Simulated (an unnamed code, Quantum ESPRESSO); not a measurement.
# BP (P6_3mc): what goes wrong in a phonon run

What do faulty inputs do to a phonon run on BP (P6_3mc)?

Program: Quantum ESPRESSO 7.5. Level of theory: DFT LDA, scalar-relativistic, plane waves, JTH PAW pseudopotentials. Results are calculated unless marked as measured.

### 1. Starting point

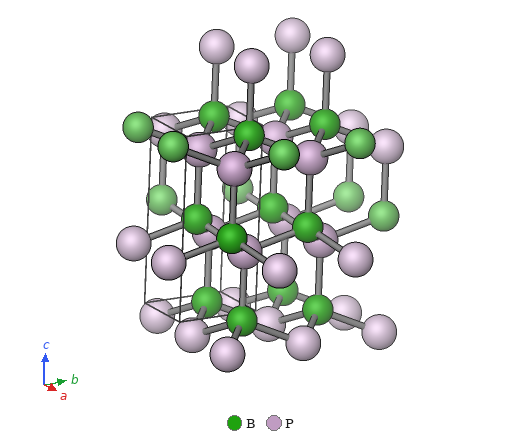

The cell as given, slightly off an axis (boron green, phosphorus pink). 2×2×1 cells are drawn. Some periodic images of atoms are drawn too.

### 2. Self-consistent run for the response

Perturbation theory inherits every error of the wavefunctions, so the threshold is set near the limit of the arithmetic. With a gap, occupations are fixed, which also allows the response to an electric field.

scf.in

```
 &control
    calculation='scf',
    prefix='x',
    outdir='./tmp',
    pseudo_dir='./pseudo',
    tprnfor=.true.,
    tstress=.true.,
 /
 &system
    ibrav=0,
    nat=4,
    ntyp=2,
    ecutwfc=40.0,
    ecutrho=200.0,
    occupations='fixed',
    nbnd=10,
 /
 &electrons
    conv_thr=1.0d-12,
    mixing_beta=0.7,
    electron_maxstep=100,
 /
ATOMIC_SPECIES
 B      10.8100  B.upf
 P      30.9738  P.upf
CELL_PARAMETERS angstrom
     3.157216302    0.000000000    0.000000000
    -1.578608151    2.734229523    0.000000000
     0.000000000    0.000000000    5.238578734
ATOMIC_POSITIONS crystal
 B      0.666666667   0.333333333   0.500459415
 B      0.333333333   0.666666667   0.000459415
 P      0.666666667   0.333333333   0.874540585
 P      0.333333333   0.666666667   0.374540585
K_POINTS automatic
 9 9 4 0 0 0
```

On the command line:

```
$ OMP_NUM_THREADS=1 mpirun -n 4 pw.x -nk 4 -in scf.in > scf.out
```

The log of the run:

```text
[banners, grids, parts of the stress and lines that vanish by symmetry left out]
Program PWSCF v.7.5
     file B.upf: wavefunction(s)  2S 0S 2P 0P renormalized
     file P.upf: wavefunction(s)  0S 0P renormalized
[...]
kinetic-energy cutoff     =      40.0000  Ry
     charge density cutoff     =     200.0000  Ry
     scf convergence threshold =      1.0E-12
[...]
Exchange-correlation= SLA PW NOGX NOGC
                           (   1   4   0   0   0   0   0)
[...]
12 Sym. Ops. (no inversion) found ( 6 have fractional translation)
[...]
number of k points=    36
[...]
End of self-consistent calculation
[...]
highest occupied, lowest unoccupied level (ev):     9.8050   10.5888
!    total energy              =    -128.60332048 Ry
[...]
convergence has been achieved in  11 iterations
[...]
atom    1 type  1   force =     0.00000000   -0.00000000    0.00000908
     atom    2 type  1   force =     0.00000000    0.00000000    0.00000908
     atom    3 type  2   force =     0.00000000    0.00000000   -0.00000908
     atom    4 type  2   force =    -0.00000000   -0.00000000   -0.00000908
     Total force =     0.000018     Total SCF correction =     0.000000
[...]
total   stress  (Ry/bohr**3)                   (kbar)     P=       -0.15
[...]
XML data file, charge density, pseudopotentials, collected wavefunctions

   JOB DONE.
```

The job ended after 3 s (4 MPI ranks of Arm Neoverse V2, shared host; 11 s of CPU time).

Read from the output:

```yaml
volume_per_atom: 11.31 Å³
pressure: -0.01467 GPa
gap_on_the_k_mesh: 0.7838 eV
```

The cell stands at -0.015 GPa, close enough for phonons.

### 3. Zone-centre response

At q = 0 one unit cell holds all displacements; symmetry groups them into irreducible representations that are solved one by one. The response to a field gives ε∞ and the Born charges, which polar modes need.

ph.in

```
phonons
 &inputph
    prefix='x',
    outdir='./tmp',
    fildyn='g.dyn',
    tr2_ph=1.0d-18,
    epsil=.true.,
 /
0.000000000 0.000000000 0.000000000
```

On the command line:

```
$ OMP_NUM_THREADS=1 mpirun -n 4 ph.x -nk 4 -in ph.in > ph.out
```

The log of the run:

```text
[banners, grids, parts of the stress and lines that vanish by symmetry left out]
[banner, memory and clock lines left out]
Program PHONON v.7.5

     ./tmp/x.save/

     file B.upf: wavefunction(s)  2S 0S 2P 0P renormalized
     file P.upf: wavefunction(s)  0S 0P renormalized

     IMPORTANT: XC functional enforced from input :
     Exchange-correlation= PW
                           (   1   4   0   0   0   0   0)
     Any further DFT definition will be discarded
     Please, verify this is what you really want

     G-vector sticks info

     Check: negative core charge=   -0.000002

     negative rho (up, down):  1.416E-03 0.000E+00
     Reading collected, re-writing distributed wavefunctions in ./tmp/

     Number and degeneracy of irreps per q-point
       N         xq(1)         xq(2)         xq(3)   N irreps
       1   0.000000000   0.000000000   0.000000000       8
        1   1   1   1   2   2   2   2

     Calculation of q =    0.0000000   0.0000000   0.0000000

     phonons

     bravais-lattice index     =            0
     lattice parameter (alat)  =       5.9663  a.u.
     unit-cell volume          =     305.1753 (a.u.)^3
     number of atoms/cell      =            4
     number of atomic types    =            2
     kinetic-energy cut-off    =      40.0000  Ry
     charge density cut-off    =     200.0000  Ry
     convergence threshold     =      1.0E-18
     beta                      =       0.7000
     number of iterations used =            4
     Exchange-correlation= PW
                           (   1   4   0   0   0   0   0)

     celldm(1)=    5.96627  celldm(2)=    0.00000  celldm(3)=    0.00000
     celldm(4)=    0.00000  celldm(5)=    0.00000  celldm(6)=    0.00000

     crystal axes: (cart. coord. in units of alat)
               a(1) = (  1.0000  0.0000  0.0000 )
               a(2) = ( -0.5000  0.8660  0.0000 )
               a(3) = (  0.0000  0.0000  1.6592 )

     reciprocal axes: (cart. coord. in units 2 pi/alat)
               b(1) = (  1.0000  0.5774 -0.0000 )
               b(2) = (  0.0000  1.1547  0.0000 )
               b(3) = (  0.0000 -0.0000  0.6027 )

     Atoms inside the unit cell:

     Cartesian axes

     site n.  atom      mass           positions (alat units)
        1  B      10.8100   tau(    1) = (    0.50000    0.28868    0.83038  )
        2  B      10.8100   tau(    2) = (   -0.00000    0.57735    0.00076  )
        3  P      30.9738   tau(    3) = (    0.50000    0.28868    1.45107  )
        4  P      30.9738   tau(    4) = (   -0.00000    0.57735    0.62145  )

     Computing dynamical matrix for
                    q = (   0.0000000   0.0000000   0.0000000 )

     13 Sym.Ops. (with q -> -q+G )

     G cutoff =  180.3336  (  14547 G-vectors)     FFT grid: ( 27, 27, 48)
     G cutoff =  144.2669  (  10347 G-vectors)  smooth grid: ( 25, 25, 40)
     number of k points=    36
                       cart. coord. in units 2pi/alat
        k(    1) = (   0.0000000   0.0000000   0.0000000), wk =   0.0061728
        k(    2) = (   0.0000000   0.0000000   0.1506714), wk =   0.0123457
        k(    3) = (   0.0000000   0.0000000  -0.3013428), wk =   0.0061728
        [... further k-points left out ...]

     PseudoPot. # 1 for B  read from file:
     ./pseudo/B.upf
     Pseudo is Projector augmented-wave + core cor, Zval =  3.0
     Shape of augmentation charge: SINC**2
     Using radial grid of  906 points,  4 beta functions with:
                l(1) =   0
                l(2) =   0
                l(3) =   1
                l(4) =   1
     Q(r) pseudized with 0 coefficients

     PseudoPot. # 2 for P  read from file:
     ./pseudo/P.upf
     Pseudo is Projector augmented-wave + core cor, Zval =  5.0
     Shape of augmentation charge: SINC**2
     Using radial grid of  994 points,  4 beta functions with:
                l(1) =   0
                l(2) =   0
                l(3) =   1
                l(4) =   1
     Q(r) pseudized with 0 coefficients

     Mode symmetry, C_6v (6mm)  point group:

     Electric field:
     Dielectric constant
     Born effective charges as d Force / d E

     Atomic displacements:
     There are    8 irreducible representations

     Representation     1      1 modes -  To be done

     Representation     2      1 modes -  To be done

     Representation     3      1 modes -  To be done

     Representation     4      1 modes -  To be done

     Representation     5      2 modes -  To be done

     Representation     6      2 modes -  To be done

     Representation     7      2 modes -  To be done

     Representation     8      2 modes -  To be done

     Alpha used in Ewald sum =   2.0000

     negative rho (up, down):  1.416E-03 0.000E+00

     Electric Fields Calculation

      thresh= 1.000E-02 alpha_mix =  0.700 |ddv_scf|^2 =  2.789E-07

      thresh= 5.281E-05 alpha_mix =  0.700 |ddv_scf|^2 =  6.300E-09

      thresh= 7.937E-06 alpha_mix =  0.700 |ddv_scf|^2 =  3.070E-10

      thresh= 1.752E-06 alpha_mix =  0.700 |ddv_scf|^2 =  5.455E-11

      thresh= 7.386E-07 alpha_mix =  0.700 |ddv_scf|^2 =  1.776E-13

      thresh= 4.215E-08 alpha_mix =  0.700 |ddv_scf|^2 =  8.053E-15

      thresh= 8.974E-09 alpha_mix =  0.700 |ddv_scf|^2 =  6.174E-17

      thresh= 7.858E-10 alpha_mix =  0.700 |ddv_scf|^2 =  9.342E-19

     End of electric fields calculation

          Dielectric constant in cartesian axis

          (       9.154434983       0.000000000       0.000000000 )
          (       0.000000000       9.154434981       0.000000000 )
          (       0.000000000       0.000000000       9.394383486 )

          Effective charges (d Force / dE) in cartesian axis without acoustic sum rule applied (asr)

           atom    1  B     Mean Z*:       -0.66186
      Ex  (       -0.66835       -0.00000        0.00000 )
      Ey  (        0.00000       -0.66835        0.00000 )
      Ez  (        0.00000        0.00000       -0.64887 )
           atom    2  B     Mean Z*:       -0.66186
      Ex  (       -0.66835       -0.00000        0.00000 )
      Ey  (       -0.00000       -0.66835        0.00000 )
      Ez  (        0.00000       -0.00000       -0.64887 )
           atom    3  P     Mean Z*:        0.64564
      Ex  (        0.63400       -0.00000        0.00000 )
      Ey  (       -0.00000        0.63400       -0.00000 )
      Ez  (        0.00000        0.00000        0.66894 )
           atom    4  P     Mean Z*:        0.64564
      Ex  (        0.63400       -0.00000        0.00000 )
      Ey  (       -0.00000        0.63400        0.00000 )
      Ez  (        0.00000        0.00000        0.66894 )

          Effective charges Sum: Mean:       -0.03243
             -0.06872       -0.00000        0.00000
             -0.00000       -0.06872        0.00000
              0.00000        0.00000        0.04014

          Effective charges (d Force / dE) in cartesian axis with asr applied:
           atom    1  B     Mean Z*:       -0.65375
      E*x (       -0.65118        0.00000       -0.00000 )
      E*y (        0.00000       -0.65118        0.00000 )
      E*z (        0.00000        0.00000       -0.65890 )
           atom    2  B     Mean Z*:       -0.65375
      E*x (       -0.65118        0.00000       -0.00000 )
      E*y (        0.00000       -0.65118        0.00000 )
      E*z (        0.00000       -0.00000       -0.65890 )
           atom    3  P     Mean Z*:        0.65375
      E*x (        0.65118       -0.00000       -0.00000 )
      E*y (       -0.00000        0.65118       -0.00000 )
      E*z (        0.00000        0.00000        0.65890 )
           atom    4  P     Mean Z*:        0.65375
      E*x (        0.65118       -0.00000        0.00000 )
      E*y (        0.00000        0.65118        0.00000 )
      E*z (        0.00000        0.00000        0.65890 )

     Representation #   1 mode #   1

     Self-consistent Calculation

      thresh= 1.000E-02 alpha_mix =  0.700 |ddv_scf|^2 =  2.224E-07

      thresh= 4.716E-05 alpha_mix =  0.700 |ddv_scf|^2 =  5.220E-09

      thresh= 7.225E-06 alpha_mix =  0.700 |ddv_scf|^2 =  5.538E-10

      thresh= 2.353E-06 alpha_mix =  0.700 |ddv_scf|^2 =  7.721E-11

      thresh= 8.787E-07 alpha_mix =  0.700 |ddv_scf|^2 =  2.958E-13

      thresh= 5.438E-08 alpha_mix =  0.700 |ddv_scf|^2 =  1.035E-14

[...]
End of self-consistent calculation

     Convergence has been achieved

     Representation #   2 mode #   2

     Self-consistent Calculation

[...]
End of self-consistent calculation

     Convergence has been achieved

     Representation #   3 mode #   3

     Self-consistent Calculation

[...]
End of self-consistent calculation

     Convergence has been achieved

     Representation #   4 mode #   4

     Self-consistent Calculation

[...]
End of self-consistent calculation

     Convergence has been achieved

     Representation #   5 modes #   5   6

     Self-consistent Calculation

[...]
End of self-consistent calculation

     Convergence has been achieved

     Representation #   6 modes #   7   8

     Self-consistent Calculation

[...]
End of self-consistent calculation

     Convergence has been achieved

     Representation #   7 modes #   9  10

     Self-consistent Calculation

[...]
End of self-consistent calculation

     Convergence has been achieved

     Representation #   8 modes #  11  12

     Self-consistent Calculation

      thresh= 1.000E-02 alpha_mix =  0.700 |ddv_scf|^2 =  9.500E-08

      thresh= 3.082E-05 alpha_mix =  0.700 |ddv_scf|^2 =  2.884E-09

      thresh= 5.371E-06 alpha_mix =  0.700 |ddv_scf|^2 =  7.407E-11

      thresh= 8.606E-07 alpha_mix =  0.700 |ddv_scf|^2 =  3.335E-13

      thresh= 5.775E-08 alpha_mix =  0.700 |ddv_scf|^2 =  4.435E-15

      thresh= 6.660E-09 alpha_mix =  0.700 |ddv_scf|^2 =  6.921E-17

      thresh= 8.319E-10 alpha_mix =  0.700 |ddv_scf|^2 =  3.603E-19

     End of self-consistent calculation

     Convergence has been achieved

     Number of q in the star =    1
     List of q in the star:
          1   0.000000000   0.000000000   0.000000000

          Dielectric constant in cartesian axis

          (       9.154434983       0.000000000       0.000000000 )
          (       0.000000000       9.154434981       0.000000000 )
          (       0.000000000       0.000000000       9.394383486 )

          Effective charges (d Force / dE) in cartesian axis without acoustic sum rule applied (asr)

           atom    1  B     Mean Z*:       -0.66186
      Ex  (       -0.66835       -0.00000        0.00000 )
      Ey  (        0.00000       -0.66835        0.00000 )
      Ez  (        0.00000        0.00000       -0.64887 )
           atom    2  B     Mean Z*:       -0.66186
      Ex  (       -0.66835       -0.00000        0.00000 )
      Ey  (       -0.00000       -0.66835        0.00000 )
      Ez  (        0.00000       -0.00000       -0.64887 )
           atom    3  P     Mean Z*:        0.64564
      Ex  (        0.63400       -0.00000        0.00000 )
      Ey  (       -0.00000        0.63400       -0.00000 )
      Ez  (        0.00000        0.00000        0.66894 )
           atom    4  P     Mean Z*:        0.64564
      Ex  (        0.63400       -0.00000        0.00000 )
      Ey  (       -0.00000        0.63400        0.00000 )
      Ez  (        0.00000        0.00000        0.66894 )

          Effective charges Sum: Mean:       -0.03243
             -0.06872       -0.00000        0.00000
             -0.00000       -0.06872        0.00000
              0.00000        0.00000        0.04014

          Effective charges (d Force / dE) in cartesian axis with asr applied:
           atom    1  B     Mean Z*:       -0.65375
      E*x (       -0.65118        0.00000       -0.00000 )
      E*y (        0.00000       -0.65118        0.00000 )
      E*z (        0.00000        0.00000       -0.65890 )
           atom    2  B     Mean Z*:       -0.65375
      E*x (       -0.65118        0.00000       -0.00000 )
      E*y (        0.00000       -0.65118        0.00000 )
      E*z (        0.00000       -0.00000       -0.65890 )
           atom    3  P     Mean Z*:        0.65375
      E*x (        0.65118       -0.00000       -0.00000 )
      E*y (       -0.00000        0.65118       -0.00000 )
      E*z (        0.00000        0.00000        0.65890 )
           atom    4  P     Mean Z*:        0.65375
      E*x (        0.65118       -0.00000        0.00000 )
      E*y (        0.00000        0.65118        0.00000 )
      E*z (        0.00000        0.00000        0.65890 )

     Diagonalizing the dynamical matrix

     q = (    0.000000000   0.000000000   0.000000000 )

 **************************************************************************
     freq (    1) =      -0.013058 [THz] =      -0.435570 [cm-1]
     freq (    2) =      -0.013058 [THz] =      -0.435570 [cm-1]
     freq (    3) =       0.014871 [THz] =       0.496027 [cm-1]
     freq (    4) =       6.385819 [THz] =     213.008000 [cm-1]
     freq (    5) =       6.385819 [THz] =     213.008000 [cm-1]
     freq (    6) =      15.600937 [THz] =     520.391233 [cm-1]
     freq (    7) =      23.287851 [THz] =     776.799082 [cm-1]
     freq (    8) =      23.444899 [THz] =     782.037667 [cm-1]
     freq (    9) =      23.444899 [THz] =     782.037667 [cm-1]
     freq (   10) =      24.263049 [THz] =     809.328195 [cm-1]
     freq (   11) =      24.570533 [THz] =     819.584749 [cm-1]
     freq (   12) =      24.570533 [THz] =     819.584749 [cm-1]
 **************************************************************************

     Mode symmetry, C_6v (6mm)  point group:

     freq (   1-   2) =         -0.4  [cm-1]   --> E_1             I+R
     freq (   3-   3) =          0.5  [cm-1]   --> A_1             I+R
     freq (   4-   5) =        213.0  [cm-1]   --> E_2             R
     freq (   6-   6) =        520.4  [cm-1]   --> B_1
     freq (   7-   7) =        776.8  [cm-1]   --> B_1
     freq (   8-   9) =        782.0  [cm-1]   --> E_2             R
     freq (  10-  10) =        809.3  [cm-1]   --> A_1             I+R
     freq (  11-  12) =        819.6  [cm-1]   --> E_1             I+R
```

The job ended after 55 s (4 MPI ranks; 3.6 min of CPU time).

This step gave:

| Item | Value |
| --- | --- |
| miss of the charge sum rule | 0.06870 e |
| largest acoustic frequency at the zone centre before the sum rule | 0.5 cm⁻¹ |
| highest optical zone-centre mode (no LO-TO term) | 819.6 cm⁻¹ |
| lowest optical zone-centre mode | 213.0 cm⁻¹ |
| mean high-frequency dielectric constant | 9.234 |
| largest Born charge in size (third of the trace) | 0.6619 e |

[end of part 1 of 2]

[Host names and launcher messages were left out of these logs when they were recorded.]

[Logs are printed without paths, hosts, clocks, repeated set-up lines and the standing remarks that a program may print on its own settings, such as how far it seeks lower states.]

[Hosts, paths, dates, database ids (printed as entryN), source tags and the programs' standing remarks are cut or masked in the printed files.]
